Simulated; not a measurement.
## Ru (P6_3/mmc, 2 atoms in the cell): free strain along a against strain, fitted and tested on a withheld row

System: Ru (P6_3/mmc, 2 atoms in the cell), 2 Ru in the cell. From the study “Ru (P6_3/mmc, 2 atoms in the cell) under uniaxial strain along c”.

Method: DFT PBEsol, scalar-relativistic, plane waves, PAW; PAW set soft_1. Settings shared by all rows: cutoff 420 eV. The PAW files were made for PBE; the program adapts parts of them to the functional of the run, but their partial waves stay those of PBE, an approximation that was not tested in this session. Only the zone centre was solved, so an instability at another wavevector cannot show here.

Stress is positive in compression; energies are extrapolated to zero smearing, and E0 is that at rest; the edges not held and the atoms are relaxed in each cell; all runs use 18×18×12 k points and Methfessel-Paxton smearing of 0.2 eV.

Results; the value marked ? is withheld:

| strain (%) | free strain along a (%) |
| --- | --- |
| -4 | 1.114 |
| -3 | 0.799 |
| -2 | 0.509 |
| -1 | 0.243 |
| 0 | 0.000 |
| 1 | -0.224 |
| 2 | -0.435 |
| 3 | -0.629 |
| 4 | ? |

Choose a law, fit it, and give the withheld free strain along a (strain = 4 %).

**Law.** A free edge answers a strain in proportion at first, so a cubic holds the ratio and its change. In symbols, y = c0 + c1 x + c2 x² + c3 x³, both in %, with free strain along a in %.

**Fit.** Least squares on 8 rows gives c0 = -8.6580e-5, c1 = -0.23405, c2 = 0.0094058 and c3 = -4.3182e-4.

| strain (%) | computed | fit | computed − fit |
| --- | --- | --- | --- |
| -4 | 1.114 | 1.1142 | -0.0002 |
| -3 | 0.799 | 0.7984 | 0.0006 |
| -2 | 0.509 | 0.5091 | -0.0001 |
| -1 | 0.243 | 0.2438 | -0.0008 |
| 0 | 0.000 | -0.0001 | 0.0001 |
| 1 | -0.224 | -0.2252 | 0.0012 |
| 2 | -0.435 | -0.4340 | -0.0010 |
| 3 | -0.629 | -0.6292 | 0.0002 |

At zero strain the ratio is −c1 = 0.234, the Poisson ratio for this pair of directions.

**Prediction.** At strain = 4 % the law predicts -0.8134 %. The computed value is -0.807 %, 0.0064 above the prediction (0.8 % of it). The row lies beyond the fitted rows, so this is an extrapolation. The miss is 9.7 times the rms residual of the fit, 0.0007.

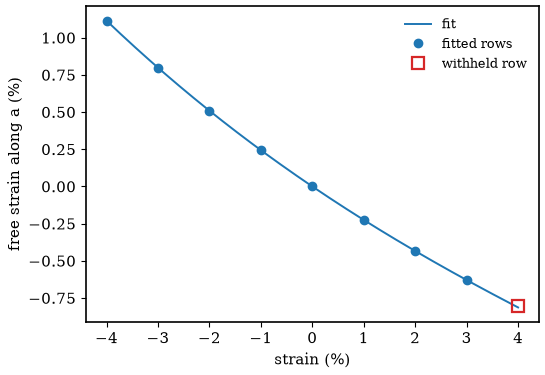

The rows, the fitted law and the withheld row.

Measured cost of this study's runs, whether or not they are used above (PBEsol, Ru, 2 atoms, cutoff 420 eV), all on 4 threads of Intel Xeon at 2.50GHz (Skylake/Cascade Lake), shared host:

| run | k-mesh | runs | wall time |
| --- | --- | --- | --- |
| cell relaxation | 18×18×10 | 1 | 25 s |
| cell relaxation | 18×18×12 | 9 | 21 to 73 s each |
| DFPT phonons | 18×18×12 | 9 | 55 to 87 s each |

[Hosts, paths, dates, database ids (printed as entryN), source tags and the programs' standing remarks are cut or masked in the printed files.]
